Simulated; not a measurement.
# CH₈S₂Si₂: Born-Oppenheimer dynamics

Aim: follow CH₈S₂Si₂ for 30 steps with a Nosé-Hoover thermostat (700 K) and see how far bonds stretch and how energy moves between motion and potential.

Method: PBE/6-31G* with D3(BJ) dispersion; program: unnamed code, Gaussian basis.

## (1) The relaxed structure

An earlier PBE0-D4 in a triple-zeta def2 set relaxation fixed the geometry.

13 atoms, charge 0, spin multiplicity 1.

Atoms are counted from 1 here; the program's logs count them from 0.

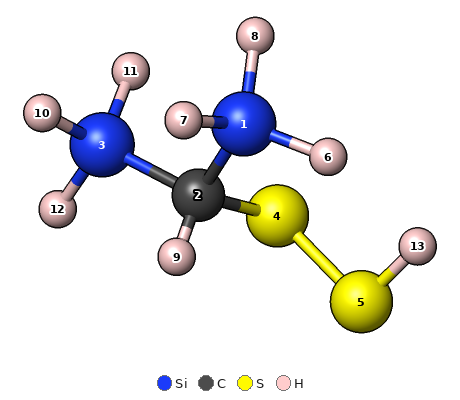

The structure; silicon blue, carbon dark grey, sulfur yellow, hydrogen pink; atoms are numbered from 1 in the order of the file.

## (2) The run

Contents of in.yaml:

```yaml
crystal:
  periodic: [false, false, false]
  atoms:
    - {symbol: Si, position_ang: [-0.702143, -0.724551, 1.126294]}
    - {symbol: C, position_ang: [0.342981, 0.339850, -0.017862]}
    - {symbol: Si, position_ang: [1.615428, -0.684220, -0.966345]}
    - {symbol: S, position_ang: [-0.684597, 1.179830, -1.257346]}
    - {symbol: S, position_ang: [-1.624046, 2.677688, -0.243161]}
    - {symbol: H, position_ang: [-1.851225, 0.049746, 1.660991]}
    - {symbol: H, position_ang: [0.120714, -1.211844, 2.266038]}
    - {symbol: H, position_ang: [-1.214169, -1.888392, 0.357080]}
    - {symbol: H, position_ang: [0.904167, 1.093104, 0.545104]}
    - {symbol: H, position_ang: [2.321717, -1.567844, -0.002054]}
    - {symbol: H, position_ang: [0.923209, -1.520123, -1.979701]}
    - {symbol: H, position_ang: [2.592652, 0.206287, -1.641384]}
    - {symbol: H, position_ang: [-2.724388, 2.015770, 0.167147]}
basis:
  gaussian: {orbitals: "6-31G*"}
hamiltonian: {xc: {name: PBE}, dispersion: d3bj}
md: {timestep: 0.5 fs, n_steps: 30, ensemble: nvt_nose_hoover, temperature: 700, initial_velocities: maxwell_boltzmann, seed: 686}
```

Run with:

```console
$ dft run in.yaml --threads 4 --pin off --events-out ev --progress --plain --max-ram 10444MiB
```

Log:

```text
Functional definition: PBE
  name "PBE"
  cite "Perdew, Burke & Ernzerhof, Phys. Rev. Lett. 77, 3865 (1996) doi:10.1103/PhysRevLett.77.3865"
  parent pbe
  parameter kappa = 0.804
  parameter beta = 0.06672455060314922
  exchange = pbe_x(kappa = kappa, mu = beta*pi^2/3)
  correlation = pbe_c(beta = beta)
1359 factors; their error is unknown
mean field evaluation 1: about -38566.2501 eV, gradient 4.7e1 eV
mean field evaluation 2: about -38553.3118 eV, gradient 7.8e1 eV
mean field evaluation 4: about -38571.6515 eV, gradient 5.5e0 eV
mean field evaluation 8: about -38571.7421 eV, gradient 1.1e-1 eV
mean field evaluation 16: about -38571.6344 eV, gradient 1.6e-4 eV
mean field -38571.63435115 eV, -1417.4814176118 hartree, gradient 3.9e-5 eV, S^2 0.000000; 0 other end points of the search recorded, 0 dependent functions left out
the calculation of the forces begins
reference -38571.63439491 eV, -1417.4814192200 hartree; 37, 37 occupied and 70, 70 virtual orbitals, 1359 factors
md step     0: t =     0.00 fs  T =   700.0 K  F+E_penalty+E_count = -38572.05593416 eV  E_kin = 0.995302 eV  conserved = -38571.06063217 eV  (28 SCF iters)
these checks for a lower state are left out or cut short: starts, cluster_reference, orbital_swaps, neighbouring_geometries, increment
1359 factors; their error is unknown
mean field -38571.60871753 eV, -1417.4804755939 hartree, gradient 2.5e-5 eV, S^2 0.000000; 0 other end points of the search recorded, 0 dependent functions left out
the calculation of the forces begins
reference -38571.60876128 eV, -1417.4804772016 hartree; 37, 37 occupied and 70, 70 virtual orbitals, 1359 factors
md step     1: t =     0.50 fs  T =   682.4 K  F+E_penalty+E_count = -38572.03042863 eV  E_kin = 0.970265 eV  conserved = -38571.06016360 eV  (30 SCF iters)
these checks for a lower state are left out or cut short: starts, cluster_reference, orbital_swaps, neighbouring_geometries, increment
1359 factors; their error is unknown
mean field evaluation 32: about -38571.5457 eV, gradient 2.5e-5 eV
mean field -38571.54572796 eV, -1417.4781607699 hartree, gradient 2.5e-5 eV, S^2 0.000000; 0 other end points of the search recorded, 0 dependent functions left out
the calculation of the forces begins
reference -38571.54577170 eV, -1417.4781623772 hartree; 37, 37 occupied and 70, 70 virtual orbitals, 1359 factors
md step     2: t =     1.00 fs  T =   638.7 K  F+E_penalty+E_count = -38571.96750950 eV  E_kin = 0.908192 eV  conserved = -38571.05931884 eV  (31 SCF iters)
[... from here on, the SCF cycles and remarks between the steps are left out ...]
md step     3: t =     1.50 fs  T =   577.5 K  F+E_penalty+E_count = -38571.87948694 eV  E_kin = 0.821163 eV  conserved = -38571.05833069 eV  (31 SCF iters)
md step     4: t =     2.00 fs  T =   509.1 K  F+E_penalty+E_count = -38571.78123593 eV  E_kin = 0.723857 eV  conserved = -38571.05739739 eV  (31 SCF iters)
md step     5: t =     2.50 fs  T =   443.4 K  F+E_penalty+E_count = -38571.68704743 eV  E_kin = 0.630414 eV  conserved = -38571.05667075 eV  (30 SCF iters)
md step     6: t =     3.00 fs  T =   388.2 K  F+E_penalty+E_count = -38571.60817808 eV  E_kin = 0.551998 eV  conserved = -38571.05624565 eV  (30 SCF iters)
md step     7: t =     3.50 fs  T =   348.3 K  F+E_penalty+E_count = -38571.55129725 eV  E_kin = 0.495253 eV  conserved = -38571.05614515 eV  (31 SCF iters)
md step     8: t =     4.00 fs  T =   324.9 K  F+E_penalty+E_count = -38571.51806525 eV  E_kin = 0.461894 eV  conserved = -38571.05631720 eV  (31 SCF iters)
md step     9: t =     4.50 fs  T =   316.1 K  F+E_penalty+E_count = -38571.50587134 eV  E_kin = 0.449414 eV  conserved = -38571.05665770 eV  (31 SCF iters)
md step    10: t =     5.00 fs  T =   318.3 K  F+E_penalty+E_count = -38571.50937432 eV  E_kin = 0.452587 eV  conserved = -38571.05705454 eV  (31 SCF iters)
md step    11: t =     5.50 fs  T =   327.1 K  F+E_penalty+E_count = -38571.52220813 eV  E_kin = 0.465128 eV  conserved = -38571.05742813 eV  (30 SCF iters)
md step    12: t =     6.00 fs  T =   338.2 K  F+E_penalty+E_count = -38571.53825030 eV  E_kin = 0.480944 eV  conserved = -38571.05775008 eV  (30 SCF iters)
md step    13: t =     6.50 fs  T =   347.9 K  F+E_penalty+E_count = -38571.55215357 eV  E_kin = 0.494671 eV  conserved = -38571.05803748 eV  (30 SCF iters)
md step    14: t =     7.00 fs  T =   352.8 K  F+E_penalty+E_count = -38571.55921729 eV  E_kin = 0.501571 eV  conserved = -38571.05832726 eV  (30 SCF iters)
md step    15: t =     7.50 fs  T =   349.7 K  F+E_penalty+E_count = -38571.55498299 eV  E_kin = 0.497167 eV  conserved = -38571.05863602 eV  (31 SCF iters)
md step    16: t =     8.00 fs  T =   335.6 K  F+E_penalty+E_count = -38571.53514271 eV  E_kin = 0.477194 eV  conserved = -38571.05891614 eV  (31 SCF iters)
md step    17: t =     8.50 fs  T =   308.4 K  F+E_penalty+E_count = -38571.49639963 eV  E_kin = 0.438493 eV  conserved = -38571.05902479 eV  (31 SCF iters)
md step    18: t =     9.00 fs  T =   268.1 K  F+E_penalty+E_count = -38571.43868229 eV  E_kin = 0.381208 eV  conserved = -38571.05873855 eV  (29 SCF iters)
md step    19: t =     9.50 fs  T =   219.3 K  F+E_penalty+E_count = -38571.36832678 eV  E_kin = 0.311847 eV  conserved = -38571.05787944 eV  (30 SCF iters)
md step    20: t =    10.00 fs  T =   172.5 K  F+E_penalty+E_count = -38571.30030969 eV  E_kin = 0.245294 eV  conserved = -38571.05653231 eV  (30 SCF iters)
md step    21: t =    10.50 fs  T =   142.6 K  F+E_penalty+E_count = -38571.25638124 eV  E_kin = 0.202799 eV  conserved = -38571.05520235 eV  (29 SCF iters)
md step    22: t =    11.00 fs  T =   143.7 K  F+E_penalty+E_count = -38571.25720605 eV  E_kin = 0.204309 eV  conserved = -38571.05461930 eV  (29 SCF iters)
md step    23: t =    11.50 fs  T =   181.7 K  F+E_penalty+E_count = -38571.31163492 eV  E_kin = 0.258285 eV  conserved = -38571.05519675 eV  (30 SCF iters)
md step    24: t =    12.00 fs  T =   250.5 K  F+E_penalty+E_count = -38571.41077205 eV  E_kin = 0.356137 eV  conserved = -38571.05665976 eV  (30 SCF iters)
md step    25: t =    12.50 fs  T =   334.7 K  F+E_penalty+E_count = -38571.53194855 eV  E_kin = 0.475947 eV  conserved = -38571.05828120 eV  (30 SCF iters)
md step    26: t =    13.00 fs  T =   416.7 K  F+E_penalty+E_count = -38571.64935309 eV  E_kin = 0.592529 eV  conserved = -38571.05944432 eV  (30 SCF iters)
md step    27: t =    13.50 fs  T =   482.8 K  F+E_penalty+E_count = -38571.74344623 eV  E_kin = 0.686540 eV  conserved = -38571.05994675 eV  (31 SCF iters)
md step    28: t =    14.00 fs  T =   526.2 K  F+E_penalty+E_count = -38571.80454689 eV  E_kin = 0.748158 eV  conserved = -38571.05991232 eV  (31 SCF iters)
md step    29: t =    14.50 fs  T =   545.7 K  F+E_penalty+E_count = -38571.83149261 eV  E_kin = 0.775978 eV  conserved = -38571.05956177 eV  (32 SCF iters)
these checks for a lower state are left out or cut short: starts, cluster_reference, orbital_swaps, neighbouring_geometries, increment
1359 factors; their error is unknown
mean field -38571.41494435 eV, -1417.4733545610 hartree, gradient 8.9e-6 eV, S^2 0.000000; 0 other end points of the search recorded, 0 dependent functions left out
the calculation of the forces begins
reference -38571.41498835 eV, -1417.4733561779 hartree; 37, 37 occupied and 70, 70 virtual orbitals, 1359 factors
1359 factors; their error is unknown
mean field evaluation 256: about -38571.5265 eV, gradient 1.1e-1 eV
mean field -38571.41494435 eV, -1417.4733545610 hartree, gradient 1.0e-5 eV, S^2 0.000000; 1 other end points of the search recorded, 0 dependent functions left out
the calculation of the forces begins
reference -38571.41498835 eV, -1417.4733561779 hartree; 37, 37 occupied and 70, 70 virtual orbitals, 1359 factors
md step    30: t =    15.00 fs  T =   544.4 K  F+E_penalty+E_count = -38571.82853633 eV  E_kin = 0.774057 eV  conserved = -38571.05906762 eV  (28 SCF iters)
Total energy: -38571.82858033 eV, -1417.4885554026 hartree
Atom 0 at    -0.713727    -0.764953     1.125521 Å, force     0.467960    -0.193724    -0.354748 eV/Å
Atom 1 at     0.374579     0.383096     0.002514 Å, force     0.012456    -0.642669     0.736889 eV/Å
Atom 2 at     1.661117    -0.686550    -0.961777 Å, force    -0.525593     0.228505    -0.402510 eV/Å
Atom 3 at    -0.759169     1.170874    -1.216237 Å, force     0.905480    -1.136725    -1.292539 eV/Å
Atom 4 at    -1.591780     2.719713    -0.288538 Å, force    -1.889847     0.370280     1.276166 eV/Å
Atom 5 at    -1.905784    -0.056979     1.678476 Å, force    -0.079261     0.088438    -0.006814 eV/Å
Atom 6 at     0.052299    -1.408092     2.232747 Å, force     0.178883     0.194111     0.289219 eV/Å
Atom 7 at    -1.127182    -1.973161     0.327224 Å, force    -0.136168     0.269303    -0.154139 eV/Å
Atom 8 at     0.920056     1.175400     0.562520 Å, force    -0.158429    -0.237535    -0.088901 eV/Å
Atom 9 at     2.443573    -1.664330    -0.162150 Å, force     0.153248     0.125678     0.421796 eV/Å
Atom 10 at     0.955489    -1.551695    -1.946776 Å, force    -0.259741    -0.035077    -0.123966 eV/Å
Atom 11 at     2.511831     0.229505    -1.764817 Å, force     0.309582     0.115027     0.020861 eV/Å
Atom 12 at    -2.758771     2.049563     0.233229 Å, force     1.021430     0.854390    -0.321315 eV/Å
Dipole moment:     0.045706    -0.045850     0.284297 e Å
```

Run time: 48 s. Hardware: 4 threads of Arm Neoverse V1, shared host.

## (3) The trajectory

One row in 2; energies are counted from the first frame:

```
time (fs)  T (K)  potential (meV)  conserved (meV)  S5–H13 (Å)
      0.0    700              0.0             0.00       1.348
      1.0    639             88.4             1.31       1.411
      2.0    509            274.7             3.24       1.466
      3.0    388            447.8             4.39       1.505
      4.0    325            537.9             4.31       1.523
      5.0    318            546.6             3.58       1.518
      6.0    338            517.7             2.88       1.491
      7.0    353            496.7             2.31       1.444
      8.0    336            520.8             1.72       1.382
      9.0    268            617.3             1.89       1.317
     10.0    173            755.6             4.10       1.265
     11.0    144            798.7             6.01       1.244
     12.0    250            645.2             3.97       1.261
     13.0    417            406.6             1.19       1.312
     14.0    526            251.4             0.72       1.378
     15.0    544            227.4             1.56       1.443
```

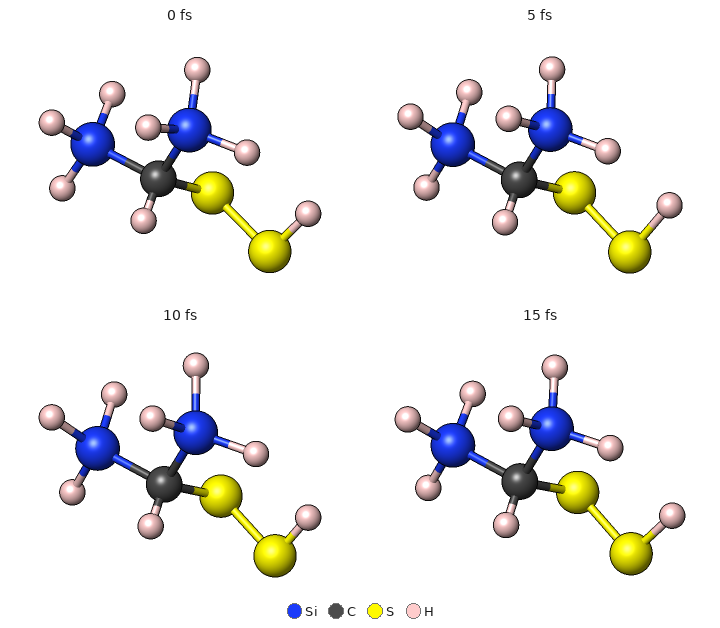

Four frames; sticks are those of the first frame.

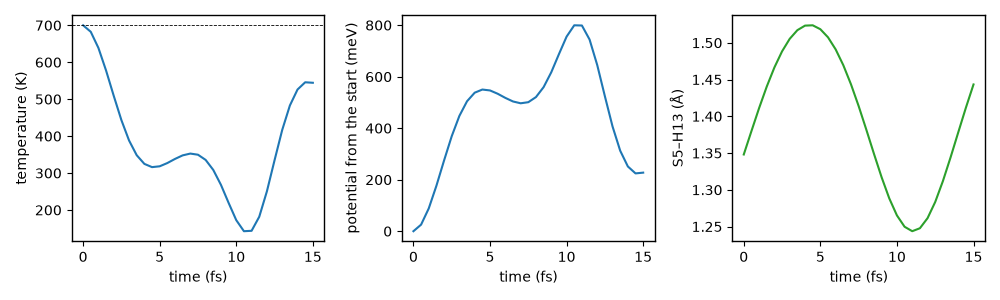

Temperature (the set value dashed), potential energy and the bond that swings most.

Positions (Å) and forces (eV/Å) at 15.0 fs:

```xyz
13

Si   -0.714   -0.765    1.126    0.468   -0.194   -0.355
C     0.375    0.383    0.003    0.012   -0.643    0.737
Si    1.661   -0.687   -0.962   -0.526    0.229   -0.403
S    -0.759    1.171   -1.216    0.905   -1.137   -1.293
S    -1.592    2.720   -0.289   -1.890    0.370    1.276
H    -1.906   -0.057    1.678   -0.079    0.088   -0.007
H     0.052   -1.408    2.233    0.179    0.194    0.289
H    -1.127   -1.973    0.327   -0.136    0.269   -0.154
H     0.920    1.175    0.563   -0.158   -0.238   -0.089
H     2.444   -1.664   -0.162    0.153    0.126    0.422
H     0.955   -1.552   -1.947   -0.260   -0.035   -0.124
H     2.512    0.230   -1.765    0.310    0.115    0.021
H    -2.759    2.050    0.233    1.021    0.854   -0.321
```

## (4) Outcome

| quantity | value |
| --- | --- |
| length | 30 steps of 0.5 fs |
| temperature, first and last frame | 700, 544 K |
| temperature, second half | mean 326 K, from 143 to 546 K |
| swing of the potential | 800 meV |
| largest change of the conserved energy | 6.01 meV |
| range of S5–H13 | 1.244 to 1.524 Å |

In words: The temperature starts at 700 K and ranges from 143 to 700 K; in so small a system it swings widely. The conserved energy moves by 6.01 meV, 0.8 % of the potential's swing, so the step is short enough for this stretch. S5–H13 swings most, by 0.28 Å; no bond breaks. A run of 15 fs gives no averages.
